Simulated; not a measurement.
**AlMgSiH5: single-point calculation**

AlMgSiH5, computed with RKS B3LYP-D4/def2-TZVPP.

The geometry comes from this level: PBE0-D4/def2-TZVP.

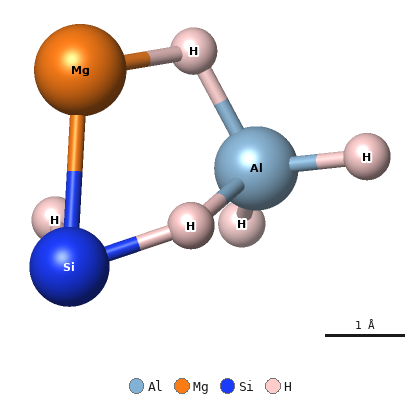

Figure 1. The structure (ball-and-stick view, seen at a tilt). Sticks mark near contacts.

### Key numbers

```csv
quantity,value
outcome,converged
total energy,−20001.3812 eV
mean-field energy,−20001.0515 eV
dispersion energy,−0.3297 eV
SCF solution under orbital rotations,stable
hardware,"2 threads of Arm Neoverse V1, 23 GiB of memory available, shared host"
wall time,3.8 s (CPU time 7.3 s)
peak memory,0.31 GiB
```

### The input
```yaml
crystal:
  periodic: [false, false, false]
  atoms:
    - {symbol: Al, position_ang: [-0.697364, 0.652435, -1.317691]}
    - {symbol: Mg, position_ang: [-0.454366, 0.682751, 1.593798]}
    - {symbol: Si, position_ang: [0.904559, -1.183955, 0.621692]}
    - {symbol: H, position_ang: [-1.580738, -0.420291, -2.071843]}
    - {symbol: H, position_ang: [0.071436, 1.830936, -2.055713]}
    - {symbol: H, position_ang: [-1.452005, 1.313501, 0.045577]}
    - {symbol: H, position_ang: [0.774990, 0.080135, -0.405572]}
    - {symbol: H, position_ang: [-0.645211, -1.308201, 0.450960]}
basis:
  gaussian: {orbitals: def2-TZVPP}
hamiltonian: {xc: {name: B3LYP}, dispersion: d4}
```

Command:
```bash
dft run in.yaml --threads 2 --pin off --events-out ev --progress --plain --max-ram 4352MiB
```

### Log
```
Functional definition: B3LYP
  name "B3LYP"
  cite "Stephens, Devlin, Chabalowski & Frisch, J. Phys. Chem. 98, 11623 (1994) doi:10.1021/j100096a001"
  cite "Becke, Phys. Rev. A 38, 3098 (1988) doi:10.1103/PhysRevA.38.3098"
  cite "Lee, Yang & Parr, Phys. Rev. B 37, 785 (1988) doi:10.1103/PhysRevB.37.785"
  cite "Vosko, Wilk & Nusair, Can. J. Phys. 58, 1200 (1980) doi:10.1139/p80-159"
  parameter a0 = 0.2
  parameter ax = 0.72
  parameter ac = 0.81
  exchange = (1 - a0 - ax)*slater_x + ax*b88_x + a0*exact_x
  correlation = (1 - ac)*vwn_rpa_c + ac*lyp_c
1167 factors; their error is unknown
mean field evaluation 1: about -19998.1175 eV, gradient 2.5e1 eV
mean field evaluation 2: about -19993.8923 eV, gradient 3.8e1 eV
mean field evaluation 4: about -20000.9743 eV, gradient 3.3e0 eV
mean field evaluation 8: about -20001.0193 eV, gradient 9.0e-2 eV
mean field evaluation 16: about -20001.0512 eV, gradient 3.7e-5 eV
mean field -20001.05120698 eV, -735.0250746570 hartree, gradient 3.7e-5 eV, S^2 0.000000; 0 other end points of the search recorded, 0 dependent functions left out
reference -20001.05148418 eV, -735.0250848438 hartree; 22, 22 occupied and 164, 164 virtual orbitals, 1167 factors
Total energy: -20001.38122348 eV, -735.0372025396 hartree
```
